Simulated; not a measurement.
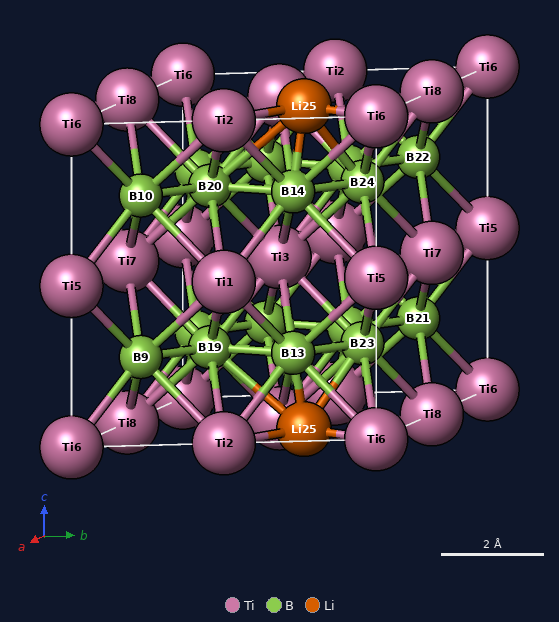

**Figure 1.** The input geometry (ball-and-stick view of the cell of the calculation, seen slightly off an axis; atoms are numbered from 1 in the order of the input). Near neighbours in the crystal (not all of them lie inside the picture): Ti has 12 B at 2.38 Å; Ti has 12 B at 2.38 Å and 1 Li at 1.61 to 2.00 Å; B has 3 B at 1.75 Å and 6 Ti at 2.38 Å; B has 3 B at 1.75 Å, 1 Li at 1.57 to 2.55 Å and 6 Ti at 2.38 Å; Li has 8 B at 1.57 to 2.55 Å and 3 Ti at 1.61 to 2.00 Å.

# Geometry relaxation, with input and output: LiTi$_{8}$B$_{16}$ (part 1 of 3)

- system: LiTi$_{8}$B$_{16}$ (defect cell, 25 atoms in the cell)
- method: DFT PBE, scalar-relativistic, plane waves, PAW, no spin polarisation

The structure derives from a Materials Project entry. It belongs to a series of runs on one base structure; here: Li interstitial, charge +0, atoms relaxed. Figures and captions count atoms from 1; the log counts them from 0 in places.

Log:
```
Engine: dft, aarch64-unknown-linux-gnu
Pseudopotentials: kind: paw
Pseudopotential: Ti, paw, valence charge 12, recommended cutoff 420 eV (normal), Ti.paw
Pseudopotential: B, paw, valence charge 3, recommended cutoff 420 eV (normal), B.paw
Pseudopotential: Li, paw, valence charge 3, recommended cutoff 420 eV (normal), Li.paw
Functional definition: PBE
  parameter kappa = 0.804
  parameter beta = 0.06672455060314922
  exchange = pbe_x(kappa = kappa, mu = beta*pi^2/3)
  correlation = pbe_c(beta = beta)
Crystal: 25 atoms, lattice volume = 205.352 Å³
Basis set: ecut = 420 eV, 3999 PW (Γ), exchange–correlation on 90×90×90 points (8 copies of the dense FFT grid, shifted against one another)
Bands: 99, of which v1, the nominal top of the filled ones, is band 74 counted from 1 (73 counted from 0)
Symmetry: 1 space group operations
Space group: P1 (ITA 1), of the structure as read, at distance tolerance 5.9e-5 Å
k-points: 36 of 64 (time reversal used)
Non-local potential: Ti, projectors of the file, l = 0: 3, l = 1: 2, l = 2: 3, l = 3: 1
Non-local potential: B, projectors of the file, l = 0: 2, l = 1: 2, l = 2: 1
Non-local potential: Li, projectors of the file, l = 0: 3, l = 1: 2, l = 2: 1
PAW form: soft (Blöchl's): semilocal exchange-correlation on the pseudo side does not see the compensation charge
PAW one-centre angular grid: Ti, 590 points (default); XC on 64 Gauss nodes
PAW one-centre angular grid: B, 110 points (default); XC on 64 Gauss nodes
PAW one-centre angular grid: Li, 110 points (default); XC on 64 Gauss nodes
Initial density: superposition of atomic densities (neutral atoms: chi_scale 0, normalization atom), corrected by the library's trained network
Initial wavefunctions: pseudopotential atomic-orbital guess
Functional: x = pbe(κ = 0.804, μ = 0.2195149727645171), c = pbe(β = 0.06672455060314922)
SCF iter   1: F=—  HF=-22712.901994 eV  |F-HF|=—  |Δ(HF+E_count)|=         —  Δρ=1.48e-2  dr2=1.29e0  ethr=1.77e-3  ⟨swp⟩=5.0  Hψ=14101  notcnv=0  defer=3
preconditioner: auto → Kerker (q_TF=auto, 2.580 Å⁻¹)  [metal: Δε(μ)=0.047 eV  Ē_g=7.673 eV  σ=0.100 eV  W_gap=0.25  n_scr=58 (ndim 8)  ℏωp=23.3 eV  f_vac=0.000  D(μ)=5.22/eV (n_scr^D=28)]
SCF iter   2: F=—  HF=-22712.796235 eV  |F-HF|=—  |Δ(HF+E_count)|=   1.06e-1  Δρ=8.27e-3  dr2=4.85e-1  ethr=8.80e-4  ⟨swp⟩=2.0  Hψ=4294  notcnv=0  defer=353
SCF iter   3: F=—  HF=-22712.731246 eV  |F-HF|=—  |Δ(HF+E_count)|=   6.50e-2  Δρ=1.13e-3  dr2=7.57e-3  ethr=3.30e-4  ⟨swp⟩=2.0  Hψ=4002  notcnv=0  defer=353
SCF iter   4: F=—  HF=-22712.729617 eV  |F-HF|=—  |Δ(HF+E_count)|=   1.63e-3  Δρ=2.95e-4  dr2=3.08e-4  ethr=5.15e-6  ⟨swp⟩=2.0  Hψ=5681  notcnv=0  defer=612
SCF iter   5: F=—  HF=-22712.729540 eV  |F-HF|=—  |Δ(HF+E_count)|=   7.69e-5  Δρ=6.22e-5  dr2=1.23e-5  ethr=2.10e-7  ⟨swp⟩=2.0  Hψ=5263  notcnv=0  defer=612
SCF iter   6: F=-22712.729537 eV  HF=-22712.729537 eV  |F-HF|=8.54e-7  |Δ(HF+E_count)|=   2.52e-6  Δρ=1.72e-5  dr2=1.11e-6  ethr=6.80e-9  ⟨swp⟩=15.5  Hψ=30263  notcnv=0
SCF 1 converged in 6 iterations: F = -22712.729537 eV  dr2 = 1.11e-6
  greatest PAW one-centre occupation: 1.003 electrons in one spin orbital (limit 2), on the Li atom at site 24 (counted from 0), in its partial waves of l = 0
relax step   1: F+E_penalty+E_count = -22712.72953660 eV  Δ(F+E_penalty+E_count) = +0.000e0 eV  max|allowed force component| = 8.343e0 eV/Å  Δτ_max = 0.0000 Å  (6 SCF iters, dr2 threshold 1.00e-5 eV, accepted)
Initial density: handed on by an earlier stage of this run
Initial wavefunctions: those handed on with the density
iter 1 solved again at ethr=6.42e-4 eV; its pass at ethr=3.10e-3 eV (dr2=9.44e-1 eV) is discarded
SCF iter   1: F=—  HF=-22714.877225 eV  |F-HF|=—  |Δ(HF+E_count)|=         —  Δρ=1.15e-2  dr2=9.33e-1  ethr=6.42e-4  ⟨swp⟩=1.0  Hψ=10734  notcnv=0  defer=637
preconditioner: auto → Kerker (q_TF=auto, 2.580 Å⁻¹)  [metal: Δε(μ)=0.054 eV  Ē_g=7.670 eV  σ=0.100 eV  W_gap=0.28  n_scr=58 (ndim 8)  ℏωp=23.3 eV  f_vac=0.000  D(μ)=5.79/eV (n_scr^D=28)]
SCF iter   2: F=—  HF=-22714.756501 eV  |F-HF|=—  |Δ(HF+E_count)|=   1.21e-1  Δρ=7.27e-3  dr2=4.23e-1  ethr=6.35e-4  ⟨swp⟩=1.2  Hψ=2930  notcnv=0  defer=637
SCF iter   3: F=—  HF=-22714.655237 eV  |F-HF|=—  |Δ(HF+E_count)|=   1.01e-1  Δρ=1.16e-3  dr2=4.45e-3  ethr=2.88e-4  ⟨swp⟩=2.0  Hψ=4574  notcnv=0  defer=637
SCF iter   4: F=—  HF=-22714.654539 eV  |F-HF|=—  |Δ(HF+E_count)|=   6.98e-4  Δρ=2.34e-4  dr2=1.61e-4  ethr=3.03e-6  ⟨swp⟩=2.0  Hψ=5975  notcnv=0  defer=640
iter 5 did not close the SCF: its close was put off for the readings that it lacked (scf_convergence_deferred on its scf_iter line)
SCF iter   5: F=-22714.654499 eV  HF=-22714.654506 eV  |F-HF|=6.22e-6  |Δ(HF+E_count)|=   3.35e-5  Δρ=5.06e-5  dr2=8.48e-6  ethr=1.10e-7  ⟨swp⟩=2.1  Hψ=5248  notcnv=0  defer=640
SCF iter   6: F=-22714.654503 eV  HF=-22714.654504 eV  |F-HF|=5.54e-7  |Δ(HF+E_count)|=   1.88e-6  Δρ=1.44e-5  dr2=6.81e-7  ethr=5.77e-9  ⟨swp⟩=15.1  Hψ=27748  notcnv=0
SCF 2 converged in 6 iterations: F = -22714.654503 eV  dr2 = 6.81e-7
  greatest PAW one-centre occupation: 1.002 electrons in one spin orbital (limit 2), on the Li atom at site 24 (counted from 0), in its partial waves of l = 0
relax step   2: F+E_penalty+E_count = -22714.65450311 eV  Δ(F+E_penalty+E_count) = -1.925e0 eV  max|allowed force component| = 5.285e0 eV/Å  Δτ_max = 0.0943 Å  (6 SCF iters, dr2 threshold 1.00e-4 eV, accepted)
iter 1 solved again at ethr=1.03e-3 eV; its pass at ethr=3.10e-3 eV (dr2=1.52e0 eV) is discarded
SCF iter   1: F=—  HF=-22716.153289 eV  |F-HF|=—  |Δ(HF+E_count)|=         —  Δρ=1.72e-2  dr2=1.53e0  ethr=1.03e-3  ⟨swp⟩=1.0  Hψ=13070  notcnv=0  defer=445
preconditioner: auto → Kerker (q_TF=auto, 2.580 Å⁻¹)  [metal: Δε(μ)=0.041 eV  Ē_g=7.651 eV  σ=0.100 eV  W_gap=0.22  n_scr=58 (ndim 8)  ℏωp=23.3 eV  f_vac=0.000  D(μ)=3.33/eV (n_scr^D=20)]
SCF iter   2: F=—  HF=-22715.940780 eV  |F-HF|=—  |Δ(HF+E_count)|=   2.13e-1  Δρ=1.02e-2  dr2=6.32e-1  ethr=1.03e-3  ⟨swp⟩=2.0  Hψ=3141  notcnv=0  defer=445
SCF iter   3: F=—  HF=-22715.779132 eV  |F-HF|=—  |Δ(HF+E_count)|=   1.62e-1  Δρ=1.51e-3  dr2=1.16e-2  ethr=4.30e-4  ⟨swp⟩=2.0  Hψ=4493  notcnv=0  defer=448
SCF iter   4: F=—  HF=-22715.776815 eV  |F-HF|=—  |Δ(HF+E_count)|=   2.32e-3  Δρ=4.09e-4  dr2=5.98e-4  ethr=7.92e-6  ⟨swp⟩=2.0  Hψ=4832  notcnv=0  defer=654
SCF iter   5: F=—  HF=-22715.776696 eV  |F-HF|=—  |Δ(HF+E_count)|=   1.19e-4  Δρ=9.73e-5  dr2=2.90e-5  ethr=4.07e-7  ⟨swp⟩=2.0  Hψ=5274  notcnv=0  defer=654
SCF iter   6: F=-22715.776688 eV  HF=-22715.776690 eV  |F-HF|=1.24e-6  |Δ(HF+E_count)|=   6.55e-6  Δρ=2.36e-5  dr2=1.64e-6  ethr=1.97e-8  ⟨swp⟩=16.7  Hψ=32210  notcnv=0
SCF 3 converged in 6 iterations: F = -22715.776688 eV  dr2 = 1.64e-6
  greatest PAW one-centre occupation: 1.001 electrons in one spin orbital (limit 2), on the Li atom at site 24 (counted from 0), in its partial waves of l = 0
relax step   3: F+E_penalty+E_count = -22715.77668836 eV  Δ(F+E_penalty+E_count) = -1.122e0 eV  max|allowed force component| = 3.490e-1 eV/Å  Δτ_max = 0.1815 Å  (6 SCF iters, dr2 threshold 1.00e-4 eV, accepted)
SCF iter   1: F=—  HF=-22715.806346 eV  |F-HF|=—  |Δ(HF+E_count)|=         —  Δρ=2.81e-3  dr2=5.57e-2  ethr=3.78e-4  ⟨swp⟩=2.0  Hψ=5573  notcnv=0  defer=630
preconditioner: auto → Kerker (q_TF=auto, 2.580 Å⁻¹)  [metal: Δε(μ)=0.046 eV  Ē_g=7.671 eV  σ=0.100 eV  W_gap=0.24  n_scr=58 (ndim 8)  ℏωp=23.3 eV  f_vac=0.000  D(μ)=3.31/eV (n_scr^D=20)]
SCF iter   2: F=—  HF=-22715.801038 eV  |F-HF|=—  |Δ(HF+E_count)|=   5.31e-3  Δρ=1.63e-3  dr2=2.23e-2  ethr=3.79e-5  ⟨swp⟩=1.0  Hψ=4104  notcnv=0  defer=633
SCF iter   3: F=—  HF=-22715.797201 eV  |F-HF|=—  |Δ(HF+E_count)|=   3.84e-3  Δρ=2.43e-4  dr2=3.31e-4  ethr=1.52e-5  ⟨swp⟩=2.0  Hψ=3968  notcnv=0  defer=633
SCF iter   4: F=—  HF=-22715.797172 eV  |F-HF|=—  |Δ(HF+E_count)|=   2.85e-5  Δρ=6.80e-5  dr2=1.41e-5  ethr=2.25e-7  ⟨swp⟩=2.0  Hψ=4226  notcnv=0  defer=633
iter 5 did not close the SCF: its close was put off for the readings that it lacked (scf_convergence_deferred on its scf_iter line)
SCF iter   5: F=-22715.797169 eV  HF=-22715.797169 eV  |F-HF|=2.89e-7  |Δ(HF+E_count)|=   3.05e-6  Δρ=1.34e-5  dr2=4.50e-7  ethr=9.56e-9  ⟨swp⟩=2.0  Hψ=5064  notcnv=0  defer=633
SCF iter   6: F=-22715.797169 eV  HF=-22715.797169 eV  |F-HF|=1.93e-8  |Δ(HF+E_count)|=   9.21e-8  Δρ=3.11e-6  dr2=2.59e-8  ethr=3.06e-10  ⟨swp⟩=12.1  Hψ=25067  notcnv=0
SCF 4 converged in 6 iterations: F = -22715.797169 eV  dr2 = 2.59e-8
relax step   4: F+E_penalty+E_count = -22715.79716900 eV  Δ(F+E_penalty+E_count) = -2.048e-2 eV  max|allowed force component| = 2.000e-1 eV/Å  Δτ_max = 0.0241 Å  (6 SCF iters, dr2 threshold 7.61e-6 eV, accepted)
iter 1 solved again at ethr=6.56e-4 eV; its pass at ethr=3.10e-3 eV (dr2=9.64e-1 eV) is discarded
SCF iter   1: F=—  HF=-22715.944506 eV  |F-HF|=—  |Δ(HF+E_count)|=         —  Δρ=1.49e-2  dr2=9.64e-1  ethr=6.56e-4  ⟨swp⟩=1.3  Hψ=10408  notcnv=0  defer=644
preconditioner: auto → Kerker (q_TF=auto, 2.580 Å⁻¹)  [metal: Δε(μ)=0.021 eV  Ē_g=7.678 eV  σ=0.100 eV  W_gap=0.12  n_scr=58 (ndim 8)  ℏωp=23.3 eV  f_vac=0.000  D(μ)=4.91/eV (n_scr^D=28)]
SCF iter   2: F=—  HF=-22715.875044 eV  |F-HF|=—  |Δ(HF+E_count)|=   6.95e-2  Δρ=7.90e-3  dr2=3.16e-1  ethr=6.56e-4  ⟨swp⟩=2.1  Hψ=3218  notcnv=0  defer=644
SCF iter   3: F=—  HF=-22715.841479 eV  |F-HF|=—  |Δ(HF+E_count)|=   3.36e-2  Δρ=9.58e-4  dr2=4.34e-3  ethr=2.15e-4  ⟨swp⟩=2.3  Hψ=3679  notcnv=0  defer=644
SCF iter   4: F=—  HF=-22715.840913 eV  |F-HF|=—  |Δ(HF+E_count)|=   5.66e-4  Δρ=2.47e-4  dr2=1.84e-4  ethr=2.95e-6  ⟨swp⟩=2.0  Hψ=4013  notcnv=0  defer=644
SCF iter   5: F=—  HF=-22715.840923 eV  |F-HF|=—  |Δ(HF+E_count)|=   1.03e-5  Δρ=5.19e-5  dr2=8.30e-6  ethr=1.25e-7  ⟨swp⟩=2.3  Hψ=5118  notcnv=0  defer=645
SCF iter   6: F=-22715.840921 eV  HF=-22715.840922 eV  |F-HF|=5.68e-7  |Δ(HF+E_count)|=   1.67e-6  Δρ=1.61e-5  dr2=7.77e-7  ethr=1.70e-9  ⟨swp⟩=15.6  Hψ=30414  notcnv=0
SCF 5 converged in 6 iterations: F = -22715.840921 eV  dr2 = 7.77e-7
relax step   5: F+E_penalty+E_count = -22715.84092111 eV  Δ(F+E_penalty+E_count) = -4.375e-2 eV  max|allowed force component| = 8.131e-2 eV/Å  Δτ_max = 0.2000 Å  (6 SCF iters, dr2 threshold 2.50e-6 eV, accepted)
SCF iter   1: F=—  HF=-22715.859939 eV  |F-HF|=—  |Δ(HF+E_count)|=         —  Δρ=5.37e-3  dr2=1.20e-1  ethr=9.06e-4  ⟨swp⟩=2.0  Hψ=5232  notcnv=0  defer=629
preconditioner: auto → Kerker (q_TF=auto, 2.580 Å⁻¹)  [metal: Δε(μ)=0.000 eV  Ē_g=7.670 eV  σ=0.100 eV  W_gap=0.00  n_scr=58 (ndim 8)  ℏωp=23.3 eV  f_vac=0.000  D(μ)=4.90/eV (n_scr^D=28)]
SCF iter   2: F=—  HF=-22715.852002 eV  |F-HF|=—  |Δ(HF+E_count)|=   7.94e-3  Δρ=2.88e-3  dr2=3.96e-2  ethr=8.15e-5  ⟨swp⟩=1.1  Hψ=4108  notcnv=0  defer=623
SCF iter   3: F=—  HF=-22715.847871 eV  |F-HF|=—  |Δ(HF+E_count)|=   4.13e-3  Δρ=2.99e-4  dr2=4.18e-4  ethr=2.70e-5  ⟨swp⟩=2.0  Hψ=3426  notcnv=0  defer=623
SCF iter   4: F=—  HF=-22715.847875 eV  |F-HF|=—  |Δ(HF+E_count)|=   3.10e-6  Δρ=8.51e-5  dr2=1.94e-5  ethr=2.85e-7  ⟨swp⟩=2.0  Hψ=4311  notcnv=0  defer=623
iter 5 did not close the SCF: its close was put off for the readings that it lacked (scf_convergence_deferred on its scf_iter line)
SCF iter   5: F=-22715.847869 eV  HF=-22715.847870 eV  |F-HF|=5.72e-7  |Δ(HF+E_count)|=   4.56e-6  Δρ=1.73e-5  dr2=9.14e-7  ethr=1.32e-8  ⟨swp⟩=2.0  Hψ=4884  notcnv=0  defer=624
SCF iter   6: F=-22715.847870 eV  HF=-22715.847870 eV  |F-HF|=6.21e-8  |Δ(HF+E_count)|=   1.74e-7  Δρ=5.20e-6  dr2=8.34e-8  ethr=6.22e-10  ⟨swp⟩=12.2  Hψ=25583  notcnv=0
SCF 6 converged in 6 iterations: F = -22715.847870 eV  dr2 = 8.34e-8
relax step   6: F+E_penalty+E_count = -22715.84786979 eV  Δ(F+E_penalty+E_count) = -6.949e-3 eV  max|allowed force component| = 1.057e-2 eV/Å  Δτ_max = 0.0713 Å  (6 SCF iters, dr2 threshold 1.09e-6 eV, accepted)
iter 1 solved again at ethr=5.78e-11 eV; its pass at ethr=3.10e-3 eV (dr2=8.50e-8 eV) is discarded
SCF iter   1: F=—  HF=-22715.847860 eV  |F-HF|=—  |Δ(HF+E_count)|=         —  Δρ=5.41e-6  dr2=8.51e-8  ethr=5.78e-11  ⟨swp⟩=1.0  Hψ=8496  notcnv=0
preconditioner: auto → Kerker (q_TF=auto, 2.580 Å⁻¹)  [metal: Δε(μ)=0.060 eV  Ē_g=7.671 eV  σ=0.100 eV  W_gap=0.32  n_scr=58 (ndim 8)  ℏωp=23.3 eV  f_vac=0.000  D(μ)=4.93/eV (n_scr^D=28)]
iter 2 did not close the SCF: its close was put off for the readings that it lacked (scf_convergence_deferred on its scf_iter line)
SCF iter   2: F=-22715.847870 eV  HF=-22715.847870 eV  |F-HF|=2.36e-8  |Δ(HF+E_count)|=   9.38e-6  Δρ=3.00e-6  dr2=3.45e-8  ethr=5.78e-11  ⟨swp⟩=2.0  Hψ=5327  notcnv=0
iter 3 did not close the SCF: its close was put off for the readings that it lacked (scf_convergence_deferred on its scf_iter line)
SCF iter   3: F=-22715.847870 eV  HF=-22715.847870 eV  |F-HF|=2.32e-9  |Δ(HF+E_count)|=   4.95e-9  Δρ=8.90e-7  dr2=3.40e-9  ethr=2.34e-11  ⟨swp⟩=2.0  Hψ=3479  notcnv=0
iter 4 did not close the SCF: its close was put off for the readings that it lacked (scf_convergence_deferred on its scf_iter line)
SCF iter   4: F=-22715.847870 eV  HF=-22715.847870 eV  |F-HF|=8.37e-11  |Δ(HF+E_count)|=  6.58e-10  Δρ=2.47e-7  dr2=1.72e-10  ethr=2.31e-12  ⟨swp⟩=2.0  Hψ=3732  notcnv=0
iter 5 did not close the SCF: its close was put off for the readings that it lacked (scf_convergence_deferred on its scf_iter line)
SCF iter   5: F=-22715.847870 eV  HF=-22715.847870 eV  |F-HF|=7.28e-12  |Δ(HF+E_count)|=  1.82e-11  Δρ=6.37e-8  dr2=1.35e-11  ethr=1.00e-12  ⟨swp⟩=1.0  Hψ=2922  notcnv=0
SCF iter   6: F=-22715.847870 eV  HF=-22715.847870 eV  |F-HF|=3.64e-12  |Δ(HF+E_count)|=  3.64e-12  Δρ=1.90e-8  dr2=1.86e-12  ethr=1.00e-12  ⟨swp⟩=3.9  Hψ=11812  notcnv=0
SCF 7 converged in 6 iterations: F = -22715.847870 eV  dr2 = 1.86e-12
relax step   7: F+E_penalty+E_count = -22715.84786984 eV  Δ(F+E_penalty+E_count) = -4.829e-8 eV  max|allowed force component| = 1.065e-2 eV/Å  Δτ_max = 0.0000 Å  (6 SCF iters, accepted)
```

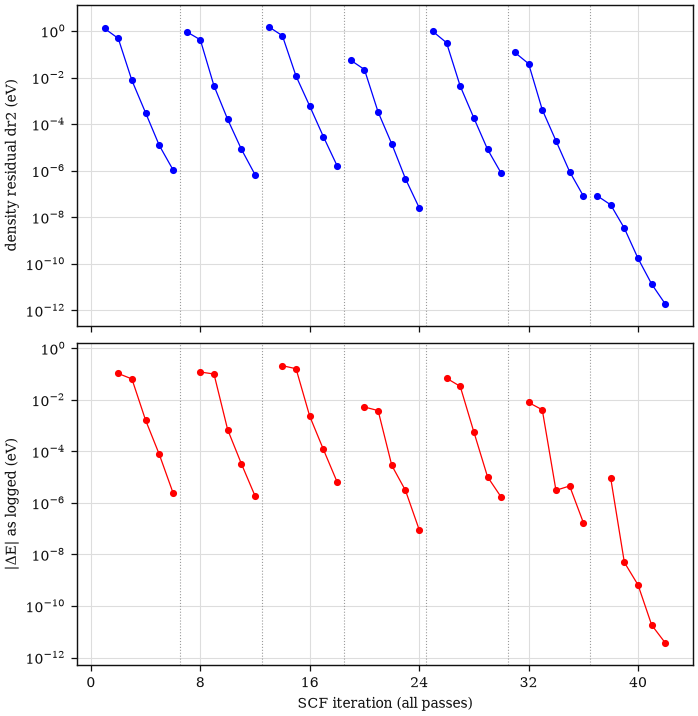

**Figure 2.** Convergence of the self-consistent field: density residual dr2 and size of the energy change against the SCF iteration. The dotted lines part the SCF passes of the relaxation: geometry steps, rejected trials and re-solves on a re-selected basis. The 7 passes take 6 iterations each, 42 in all.

Run time: the PBE relaxation behind this (25 atoms in its input) took 3 min of wall time on 4 threads of Arm Neoverse V1, with a peak memory of 1.1 GiB. The command was `dft run input.yaml --threads 4 --pin off --max-ram 8192MiB --backend cpu --events-out ev --progress --plain --runs-dir out`. The host was shared, so the time is rough. The program was a development build.
